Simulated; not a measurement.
Run report: MnGe, geometry relaxation

MnGe (P2₁3, 8 atoms in the cell), computed with DFT PBE without spin polarisation, scalar-relativistic, plane waves, PAW, no spin polarisation.

The structure derives from a Materials Project entry.

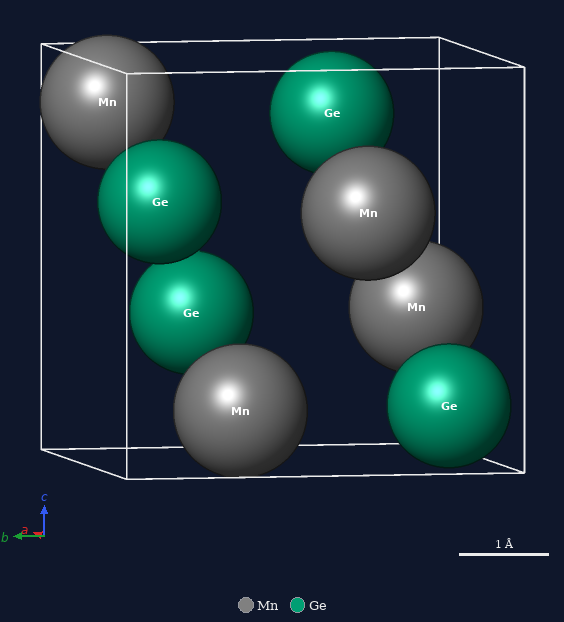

The structure as given in the input (spheres-only view of the cell of the calculation, seen at an oblique angle).

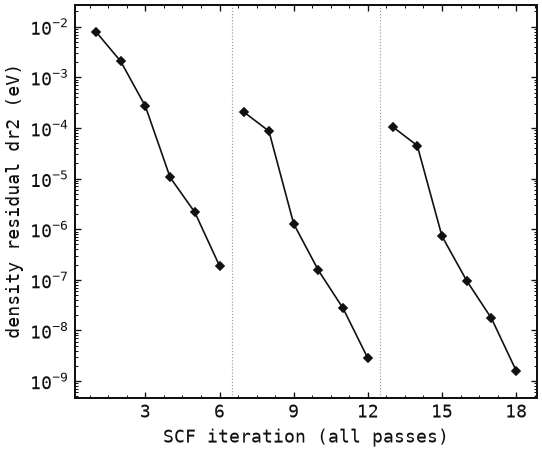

Convergence of the self-consistent field: density residual dr2 against the SCF iteration. The dotted lines part the SCF passes of the relaxation: geometry steps, rejected trials and re-solves on a re-selected basis. The passes take 6, 6 and 6 iterations.

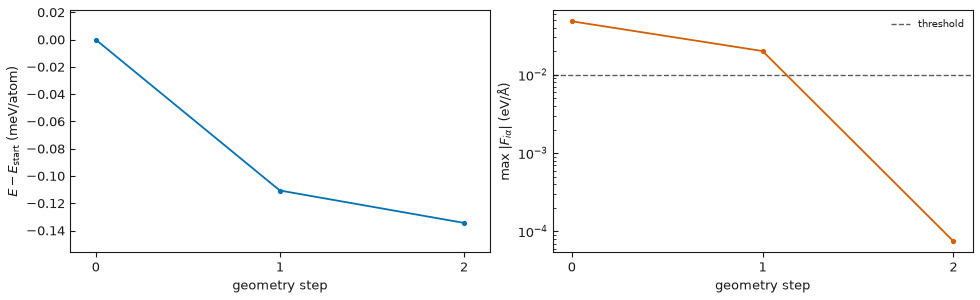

Progress of the relaxation, step by step (the first geometry is step 0 here and step 1 in the log). The largest moves, 0.006 Å, are those of Mn1, Mn2, Mn3 and Mn4. Largest moves by element: Mn 0.006 Å, Ge 0.002 Å. The cell doesn't change. Distances before and after: Mn1–Ge6 2.585 → 2.580 Å, Mn1–Ge5 2.336 → 2.341 Å. The space group stays P2_13 (No. 198). The energy falls by 0.1 meV per atom in 2 geometry steps. The largest force component goes from 0.048 to under 0.0001 eV/Å. (Atoms are counted from 1 in the order of the input.)

The input that produced these results follows, with the program's output.

## Input
```yaml
crystal:
  lattice:
    - [4.6117903863, 0.0, 0.0]
    - [0.0, 4.6117903863, 0.0]
    - [0.0, 0.0, 4.6117903863]
  atoms:
    - { symbol: Mn, position: [0.6361134215, 0.1361134215, 0.3638865785] }
    - { symbol: Mn, position: [0.1361134215, 0.3638865785, 0.6361134215] }
    - { symbol: Mn, position: [0.3638865785, 0.6361134215, 0.1361134215] }
    - { symbol: Mn, position: [0.8638865785, 0.8638865785, 0.8638865785] }
    - { symbol: Ge, position: [0.3436450883, 0.8436450883, 0.6563549117] }
    - { symbol: Ge, position: [0.8436450883, 0.6563549117, 0.3436450883] }
    - { symbol: Ge, position: [0.6563549117, 0.3436450883, 0.8436450883] }
    - { symbol: Ge, position: [0.1563549117, 0.1563549117, 0.1563549117] }
basis:
  ecutwfc: 420
  ecutrho_ratio: 4
kpoints:
  mp_grid: { grid: [8, 8, 8] }
hamiltonian:
  xc: pbe
scf:
  occupations: { method: gaussian, width: 0.05 }
output:
  forces: true
  stress: true
  eigenvalues: true
relax:
  f_tol: 0.01
  max_steps: 40
```

Run as:
```bash
dft run input.yaml --threads 2 --pin off --max-ram 5120MiB --backend cpu --events-out ev --progress --plain --runs-dir out
```

## What the program printed
```
Warning: output.stress: scf.convergence.dr2_threshold = 1e-7 eV (the SCF's general default) is looser than the 8e-10 eV advised for a printed stress (1e-10 eV for each atom of the cell: 8). What an SCF threshold leaves in a stress goes as its square root, and in the free energy as the threshold itself, and one threshold admits the most on a small cell: of the crystals measured, under no hybrid functional and no lock of the moments, on runs that ended without the residual-converged pass, on stresses that held no estimate of that error, the worst erred by over 100 MPa in a component at 1e-7 eV an atom and by under 5 at 1e-10. Every solve of this run answers to scf.convergence.dr2_threshold, and the tensor of one is reported: a single SCF on the reported geometry and on this run's grids (its basis.xc_grid and basis.ecutrho_ratio typed), with scf.convergence.dr2_threshold at 8e-10 eV or tighter, prints it and tightens no other solve. Else set scf.convergence.dr2_threshold to 8e-10 eV or tighter. The threshold is an SCF's pass mark: one that does not reach it within its budget of iterations ends unconverged, or closes short of it on a stop that the run arms, and scf.convergence.dr2_threshold's page says what that costs each kind of run
Engine: dft, x86_64-unknown-linux-gnu
Pseudopotentials: kind: paw
Pseudopotential: Mn, paw, valence charge 15, recommended cutoff 420 eV (normal), Mn.paw
Pseudopotential: Ge, paw, valence charge 14, recommended cutoff 420 eV (normal), Ge.paw
Functional definition: PBE
  parameter kappa = 0.804
  parameter beta = 0.06672455060314922
  exchange = pbe_x(kappa = kappa, mu = beta*pi^2/3)
  correlation = pbe_c(beta = beta)
Crystal: 8 atoms, lattice volume = 98.086 Å³
Basis set: ecut = 420 eV, 1935 PW (Γ), exchange–correlation on 64×64×64 points (8 copies of the dense FFT grid, shifted against one another)
Bands: 70, of which v1, the nominal top of the filled ones, is band 58 counted from 1 (57 counted from 0)
Symmetry: 12 space group operations
Space group: P213 (ITA 198), of the structure as read, at distance tolerance 4.6e-5 Å
k-points: 45 of 512 (time reversal used)
Non-local potential: Mn, projectors of the file, l = 0: 3, l = 1: 2, l = 2: 3, l = 3: 1
Non-local potential: Ge, projectors of the file, l = 0: 2, l = 1: 2, l = 2: 3, l = 3: 1
PAW form: soft (Blöchl's): semilocal exchange-correlation on the pseudo side does not see the compensation charge
PAW one-centre angular grid: Mn, 590 points (default); XC on 64 Gauss nodes
PAW one-centre angular grid: Ge, 590 points (default); XC on 64 Gauss nodes
Initial density: superposition of atomic densities (neutral atoms: chi_scale 0, normalization atom), corrected by the library's trained network
Initial wavefunctions: pseudopotential atomic-orbital guess
Functional: x = pbe(κ = 0.804, μ = 0.2195149727645171), c = pbe(β = 0.06672455060314922)
SCF iter   1: F=—  HF=-32775.404506 eV  |F-HF|=—  |Δ(HF+E_count)|=         —  Δρ=4.41e-3  dr2=7.95e-3  ethr=1.77e-3  ⟨swp⟩=5.5  Hψ=9964  notcnv=0  defer=36
preconditioner: auto → Kerker (q_TF=auto, 2.806 Å⁻¹)  [metal: Δε(μ)=0.003 eV  Ē_g=15.913 eV  σ=0.050 eV  W_gap=0.04  n_scr=32 (ndim 8)  ℏωp=34.4 eV  f_vac=0.000  D(μ)=10.66/eV (n_scr^D=146)]
SCF iter   2: F=—  HF=-32775.405204 eV  |F-HF|=—  |Δ(HF+E_count)|=   6.98e-4  Δρ=2.24e-3  dr2=2.08e-3  ethr=6.85e-6  ⟨swp⟩=2.0  Hψ=5919  notcnv=0  defer=84
SCF iter   3: F=—  HF=-32775.405996 eV  |F-HF|=—  |Δ(HF+E_count)|=   7.91e-4  Δρ=5.70e-4  dr2=2.69e-4  ethr=1.79e-6  ⟨swp⟩=2.2  Hψ=4473  notcnv=0  defer=84
SCF iter   4: F=—  HF=-32775.405979 eV  |F-HF|=—  |Δ(HF+E_count)|=   1.65e-5  Δρ=1.18e-4  dr2=1.06e-5  ethr=2.32e-7  ⟨swp⟩=2.0  Hψ=4761  notcnv=0  defer=84
iter 5 did not close the SCF: its close was put off for the readings that it lacked (scf_convergence_deferred on its scf_iter line)
SCF iter   5: F=-32775.405976 eV  HF=-32775.405977 eV  |F-HF|=1.26e-6  |Δ(HF+E_count)|=   1.84e-6  Δρ=5.42e-5  dr2=2.16e-6  ethr=9.15e-9  ⟨swp⟩=2.0  Hψ=4826  notcnv=0  defer=84
SCF iter   6: F=-32775.405977 eV  HF=-32775.405977 eV  |F-HF|=1.50e-7  |Δ(HF+E_count)|=   3.41e-7  Δρ=1.52e-5  dr2=1.89e-7  ethr=1.86e-9  ⟨swp⟩=7.4  Hψ=13173  notcnv=0
SCF 1 converged in 6 iterations: F = -32775.405977 eV  dr2 = 1.89e-7
  greatest PAW one-centre occupation: 1.000 electrons in one spin orbital (limit 2), on the Mn atom at site 0 (counted from 0), in its partial waves of l = 0
relax step   1: F+E_penalty+E_count = -32775.40597687 eV  Δ(F+E_penalty+E_count) = +0.000e0 eV  max|allowed force component| = 4.831e-2 eV/Å  Δτ_max = 0.0000 Å  (6 SCF iters, dr2 threshold 2.50e-6 eV, accepted)
Initial density: handed on by an earlier stage of this run
Initial wavefunctions: those handed on with the density
iter 1 solved again at ethr=1.83e-7 eV; its pass at ethr=3.10e-3 eV (dr2=2.13e-4 eV) is discarded
SCF iter   1: F=—  HF=-32775.406785 eV  |F-HF|=—  |Δ(HF+E_count)|=         —  Δρ=6.16e-4  dr2=2.04e-4  ethr=1.83e-7  ⟨swp⟩=2.0  Hψ=8284  notcnv=0  defer=193
preconditioner: auto → Kerker (q_TF=auto, 2.806 Å⁻¹)  [metal: Δε(μ)=0.006 eV  Ē_g=15.937 eV  σ=0.050 eV  W_gap=0.06  n_scr=32 (ndim 8)  ℏωp=34.4 eV  f_vac=0.000  D(μ)=10.77/eV (n_scr^D=146)]
SCF iter   2: F=—  HF=-32775.406756 eV  |F-HF|=—  |Δ(HF+E_count)|=   2.93e-5  Δρ=3.56e-4  dr2=8.63e-5  ethr=1.76e-7  ⟨swp⟩=1.0  Hψ=2952  notcnv=0  defer=193
SCF iter   3: F=—  HF=-32775.406862 eV  |F-HF|=—  |Δ(HF+E_count)|=   1.06e-4  Δρ=4.13e-5  dr2=1.28e-6  ethr=7.44e-8  ⟨swp⟩=2.0  Hψ=3942  notcnv=0  defer=193
SCF iter   4: F=—  HF=-32775.406862 eV  |F-HF|=—  |Δ(HF+E_count)|=   2.46e-7  Δρ=1.79e-5  dr2=1.54e-7  ethr=1.10e-9  ⟨swp⟩=2.0  Hψ=4843  notcnv=0  defer=193
iter 5 did not close the SCF: its close was put off for the readings that it lacked (scf_convergence_deferred on its scf_iter line)
SCF iter   5: F=-32775.406862 eV  HF=-32775.406862 eV  |F-HF|=2.57e-8  |Δ(HF+E_count)|=   3.72e-8  Δρ=6.31e-6  dr2=2.73e-8  ethr=1.32e-10  ⟨swp⟩=2.1  Hψ=4862  notcnv=0  defer=193
SCF iter   6: F=-32775.406862 eV  HF=-32775.406862 eV  |F-HF|=4.80e-10  |Δ(HF+E_count)|=   1.09e-8  Δρ=1.94e-6  dr2=2.83e-9  ethr=2.35e-11  ⟨swp⟩=5.9  Hψ=11634  notcnv=0
SCF 2 converged in 6 iterations: F = -32775.406862 eV  dr2 = 2.83e-9
  greatest PAW one-centre occupation: 1.000 electrons in one spin orbital (limit 2), on the Mn atom at site 3 (counted from 0), in its partial waves of l = 0
relax step   2: F+E_penalty+E_count = -32775.40686163 eV  Δ(F+E_penalty+E_count) = -8.848e-4 eV  max|allowed force component| = 2.014e-2 eV/Å  Δτ_max = 0.0035 Å  (6 SCF iters, dr2 threshold 1.46e-7 eV, accepted)
SCF iter   1: F=—  HF=-32775.406952 eV  |F-HF|=—  |Δ(HF+E_count)|=         —  Δρ=4.44e-4  dr2=1.06e-4  ethr=9.30e-7  ⟨swp⟩=2.0  Hψ=5243  notcnv=0  defer=180
preconditioner: auto → Kerker (q_TF=auto, 2.806 Å⁻¹)  [metal: Δε(μ)=0.006 eV  Ē_g=15.937 eV  σ=0.050 eV  W_gap=0.07  n_scr=32 (ndim 8)  ℏωp=34.4 eV  f_vac=0.000  D(μ)=10.78/eV (n_scr^D=146)]
SCF iter   2: F=—  HF=-32775.406941 eV  |F-HF|=—  |Δ(HF+E_count)|=   1.13e-5  Δρ=2.56e-4  dr2=4.48e-5  ethr=9.11e-8  ⟨swp⟩=1.0  Hψ=3645  notcnv=0  defer=180
SCF iter   3: F=—  HF=-32775.407052 eV  |F-HF|=—  |Δ(HF+E_count)|=   1.11e-4  Δρ=3.04e-5  dr2=7.27e-7  ethr=3.86e-8  ⟨swp⟩=2.0  Hψ=3942  notcnv=0  defer=180
iter 4 did not close the SCF: its close was put off for the readings that it lacked (scf_convergence_deferred on its scf_iter line)
SCF iter   4: F=-32775.407052 eV  HF=-32775.407052 eV  |F-HF|=9.11e-8  |Δ(HF+E_count)|=   1.71e-7  Δρ=1.42e-5  dr2=9.59e-8  ethr=6.27e-10  ⟨swp⟩=2.0  Hψ=4836  notcnv=0  defer=180
iter 5 did not close the SCF: its close was put off for the readings that it lacked (scf_convergence_deferred on its scf_iter line)
SCF iter   5: F=-32775.407052 eV  HF=-32775.407052 eV  |F-HF|=1.12e-8  |Δ(HF+E_count)|=   2.68e-8  Δρ=5.16e-6  dr2=1.74e-8  ethr=8.27e-11  ⟨swp⟩=2.0  Hψ=4515  notcnv=0  defer=180
SCF iter   6: F=-32775.407052 eV  HF=-32775.407052 eV  |F-HF|=3.13e-10  |Δ(HF+E_count)|=   4.49e-9  Δρ=1.43e-6  dr2=1.61e-9  ethr=1.50e-11  ⟨swp⟩=5.5  Hψ=11602  notcnv=0
SCF 3 converged in 6 iterations: F = -32775.407052 eV  dr2 = 1.61e-9
  greatest PAW one-centre occupation: 1.000 electrons in one spin orbital (limit 2), on the Mn atom at site 2 (counted from 0), in its partial waves of l = 0
relax step   3: F+E_penalty+E_count = -32775.40705199 eV  Δ(F+E_penalty+E_count) = -1.904e-4 eV  max|allowed force component| = 7.453e-5 eV/Å  Δτ_max = 0.0025 Å  (6 SCF iters, accepted)
SCF converged after 6 iterations
Free energy (F): -32775.407052 eV
Harris-Foulkes:  -32775.407052 eV  (|F-HF|=3.13e-10)
Internal energy: -32775.393567 eV  (E = F + TS)
E sigma→0 (E₀):  -32775.400310 eV
Entropy (-TS):   -0.013485 eV (-1.686 meV/atom)
Fermi energy:    17.875091 eV
--- Per-component energies (eV) ---
  E_band       = -840.729980
  E_kinetic    = 1702.679648
  E_local      = -14073.365734  (includes V_loc(G=0)·N_el)
  E_nonlocal   = 2637.281118
  E_hartree    = 6102.882790
  E_xc         = -771.499262
  E_vxc        = -860.604323  (∫ρ·V_xc dr)
  E_paw        = -13281.914363  (= ΣΔE_a)
  E_vpaw       = -2452.487405  (= ΣTr[D̂ρ^β])
  E_aug_tail   = 0.001004  (compensation charges beyond the density's cutoff)
  E_ewald      = -15091.458768
  E_smearing   = -0.013485  (= −TS)
  E_closure    = 0.000000  (closes the sum)
  Σ components = -32775.407052   (vs F -32775.407052, Δ=0.00e0)
--- Forces (eV/Å), atoms counted from 1 ---
  atom   1  Mn     0.00007453     0.00007453    -0.00007453
  atom   2  Mn     0.00007453    -0.00007453     0.00007453
  atom   3  Mn    -0.00007453     0.00007453     0.00007453
  atom   4  Mn    -0.00007453    -0.00007453    -0.00007453
  atom   5  Ge    -0.00003482    -0.00003482     0.00003482
  atom   6  Ge    -0.00003482     0.00003482    -0.00003482
  atom   7  Ge     0.00003482    -0.00003482    -0.00003482
  atom   8  Ge     0.00003482     0.00003482     0.00003482
  max |Σ_I F_I| component: 2.31e-16 eV/Å
--- Stress (GPa, compression-positive) ---
        8.027882       0.000000      -0.000000
        0.000000       8.027882      -0.000000
       -0.000000       0.000000       8.027882
  P = ⅓ Tr σ = 8.0279 GPa (80.279 kbar)
--- Band table (eV; the first three rows and the last of 45) ---
  k-point 0: bands = ["-61.0405", "-61.0197", "-61.0197", "-61.0197", "-29.8734", "-29.8734", "-29.8734", "-29.8508", "-29.8508", "-29.8508", "-29.8110", "-29.8110", "-29.7763", "-29.7763", "-29.7763", "-29.7710", "-6.5997", "-6.5997", "-6.5997", "-6.5588", "-6.5588", "-6.5588", "-6.5373", "-6.5373", "-6.5373", "-6.5149", "-6.5121", "-6.5121", "-6.4840", "-6.4840", "-6.4840", "-6.4642", "-6.4642", "-6.4548", "-6.4548", "-6.4548", "4.3943", "9.3723", "9.3723", "9.3723", "13.0881", "13.0881", "13.0881", "14.6442", "14.6442", "14.6442", "15.2492", "15.5061", "15.5061", "15.8454", "15.8454", "15.8454", "16.4290", "16.4290", "16.4290", "18.0733", "18.0733", "18.0733", "18.1610", "18.1610", "18.9098", "18.9098", "18.9098", "20.6052", "20.6052", "20.6052", "21.6913", "21.6913", "22.3156", "22.3156"]
  k-point 1: bands = ["-61.0399", "-61.0221", "-61.0195", "-61.0181", "-29.8830", "-29.8757", "-29.8637", "-29.8573", "-29.8528", "-29.8393", "-29.8101", "-29.8086", "-29.7782", "-29.7771", "-29.7767", "-29.7724", "-6.6018", "-6.5987", "-6.5986", "-6.5601", "-6.5572", "-6.5561", "-6.5411", "-6.5388", "-6.5310", "-6.5171", "-6.5130", "-6.5094", "-6.4900", "-6.4863", "-6.4812", "-6.4690", "-6.4654", "-6.4629", "-6.4486", "-6.4453", "4.5039", "8.6538", "9.4409", "9.9299", "12.6048", "13.1607", "13.6596", "13.9801", "14.3622", "15.2143", "15.3188", "15.5108", "15.6449", "15.8297", "15.8785", "15.8881", "16.3163", "16.3964", "16.6076", "17.9217", "17.9408", "18.1289", "18.1675", "18.2563", "18.7498", "18.8687", "19.1545", "20.2787", "20.4975", "20.7684", "21.2270", "21.8111", "22.4428", "22.4756"]
  k-point 2: bands = ["-61.0382", "-61.0252", "-61.0189", "-61.0172", "-29.8895", "-29.8813", "-29.8665", "-29.8574", "-29.8466", "-29.8260", "-29.8089", "-29.8030", "-29.7827", "-29.7787", "-29.7783", "-29.7764", "-6.6031", "-6.5968", "-6.5965", "-6.5668", "-6.5568", "-6.5500", "-6.5442", "-6.5317", "-6.5276", "-6.5230", "-6.5151", "-6.5010", "-6.4977", "-6.4916", "-6.4810", "-6.4759", "-6.4694", "-6.4691", "-6.4395", "-6.4366", "4.8288", "7.7965", "9.6398", "10.3351", "12.3187", "13.3225", "13.4559", "13.8384", "14.2471", "15.0033", "15.5917", "15.6315", "15.8353", "15.8686", "15.9509", "15.9819", "16.2732", "16.4586", "16.7070", "17.6134", "17.8675", "18.0446", "18.1830", "18.3265", "18.6232", "18.7560", "19.5936", "20.0490", "20.3101", "20.6568", "20.8127", "22.0441", "22.6595", "22.7472"]
  k-point 44: bands = ["-61.0249", "-61.0249", "-61.0249", "-61.0249", "-29.8853", "-29.8853", "-29.8853", "-29.8853", "-29.8048", "-29.8048", "-29.8048", "-29.8048", "-29.7846", "-29.7846", "-29.7846", "-29.7846", "-6.5751", "-6.5751", "-6.5751", "-6.5751", "-6.5715", "-6.5715", "-6.5715", "-6.5715", "-6.5053", "-6.5053", "-6.5053", "-6.5053", "-6.4868", "-6.4868", "-6.4868", "-6.4868", "-6.4581", "-6.4581", "-6.4581", "-6.4581", "8.1957", "8.1957", "8.1957", "8.1957", "11.6823", "11.6823", "11.6823", "11.6823", "15.7437", "15.7437", "15.7437", "15.7437", "15.7496", "15.7496", "15.7496", "15.7496", "17.5365", "17.5365", "17.5365", "17.5365", "17.7726", "17.7726", "17.7726", "17.7726", "18.7109", "18.7109", "18.7109", "18.7109", "22.7522", "22.7522", "22.7522", "22.7522", "23.9637", "23.9637"]
--- Relaxed structure (3 steps of the walk, 3 accepted, 0 SCFs on fresh bases) ---
  F+E_penalty+E_count = -32775.40705199 eV   max|allowed force component| = 7.453e-5 eV/Å
  atoms:
    - { symbol: Mn, position: [0.6368738822319306, 0.13687388223193056, 0.36312611776806947] }
    - { symbol: Mn, position: [0.13687388223193056, 0.36312611776806947, 0.6368738822319306] }
    - { symbol: Mn, position: [0.36312611776806947, 0.6368738822319306, 0.13687388223193056] }
    - { symbol: Mn, position: [0.8631261177680695, 0.8631261177680695, 0.8631261177680695] }
    - { symbol: Ge, position: [0.3438537508290099, 0.8438537508290098, 0.6561462491709903] }
    - { symbol: Ge, position: [0.8438537508290098, 0.6561462491709903, 0.3438537508290099] }
    - { symbol: Ge, position: [0.6561462491709903, 0.3438537508290099, 0.8438537508290098] }
    - { symbol: Ge, position: [0.15614624917099015, 0.15614624917099015, 0.15614624917099015] }
```

## Trajectory as extended XYZ (Å, eV, eV/Å), 3 frames, from step=1 to step=3
```
8
Lattice="4.6118 0.0000 0.0000 0.0000 4.6118 0.0000 0.0000 0.0000 4.6118" Properties=species:S:1:pos:R:3:forces:R:3 step=1 energy=-32775.40598
Mn    2.9336    0.6277    1.6782    0.0483   0.0483  -0.0483
Mn    0.6277    1.6782    2.9336    0.0483  -0.0483   0.0483
Mn    1.6782    2.9336    0.6277   -0.0483   0.0483   0.0483
Mn    3.9841    3.9841    3.9841   -0.0483  -0.0483  -0.0483
Ge    1.5848    3.8907    3.0270    0.0100   0.0100  -0.0100
Ge    3.8907    3.0270    1.5848    0.0100  -0.0100   0.0100
Ge    3.0270    1.5848    3.8907   -0.0100   0.0100   0.0100
Ge    0.7211    0.7211    0.7211   -0.0100  -0.0100  -0.0100
8
Lattice="4.6118 0.0000 0.0000 0.0000 4.6118 0.0000 0.0000 0.0000 4.6118" Properties=species:S:1:pos:R:3:forces:R:3 step=2 energy=-32775.40686
Mn    2.9357    0.6298    1.6761    0.0201   0.0201  -0.0201
Mn    0.6298    1.6761    2.9357    0.0201  -0.0201   0.0201
Mn    1.6761    2.9357    0.6298   -0.0201   0.0201   0.0201
Mn    3.9820    3.9820    3.9820   -0.0201  -0.0201  -0.0201
Ge    1.5853    3.8912    3.0264    0.0048   0.0048  -0.0048
Ge    3.8912    3.0264    1.5853    0.0048  -0.0048   0.0048
Ge    3.0264    1.5853    3.8912   -0.0048   0.0048   0.0048
Ge    0.7206    0.7206    0.7206   -0.0048  -0.0048  -0.0048
8
Lattice="4.6118 0.0000 0.0000 0.0000 4.6118 0.0000 0.0000 0.0000 4.6118" Properties=species:S:1:pos:R:3:forces:R:3 step=3 energy=-32775.40705
Mn    2.9371    0.6312    1.6747    0.0001   0.0001  -0.0001
Mn    0.6312    1.6747    2.9371    0.0001  -0.0001   0.0001
Mn    1.6747    2.9371    0.6312   -0.0001   0.0001   0.0001
Mn    3.9806    3.9806    3.9806   -0.0001  -0.0001  -0.0001
Ge    1.5858    3.8917    3.0260    0.0000   0.0000   0.0000
Ge    3.8917    3.0260    1.5858    0.0000   0.0000   0.0000
Ge    3.0260    1.5858    3.8917    0.0000   0.0000   0.0000
Ge    0.7201    0.7201    0.7201    0.0000   0.0000   0.0000
```

## Results in brief

- outcome: converged
- space group (tolerance 0.01 Å): P2₁3 (198)
- electrons treated: 116
- free energy: −32775.4071 eV
- Fermi energy: 17.875 eV
- gap on the k-point mesh: none (metallic)
- pressure: 8.03 GPa
- final volume: 98.09 Å³
- largest force (length of the vector) at the end: under 0.001 eV/Å
- final cell: a = 4.612 Å, b = 4.612 Å, c = 4.612 Å, α = 90.00°, β = 90.00°, γ = 90.00°
- hardware: 2 threads of Intel Xeon @ 2.50GHz (Skylake/Cascade Lake), 189 GiB of memory available, shared host
- wall time: 99 s (CPU time 2.4 min)
- peak memory: 0.56 GiB

The program warns: the SCF threshold is looser than advised for the printed stress. The run has no spin polarisation, so a magnetic state may lie lower. The cell is under a pressure of 8.0 GPa at this level, so it is not at its equilibrium volume.
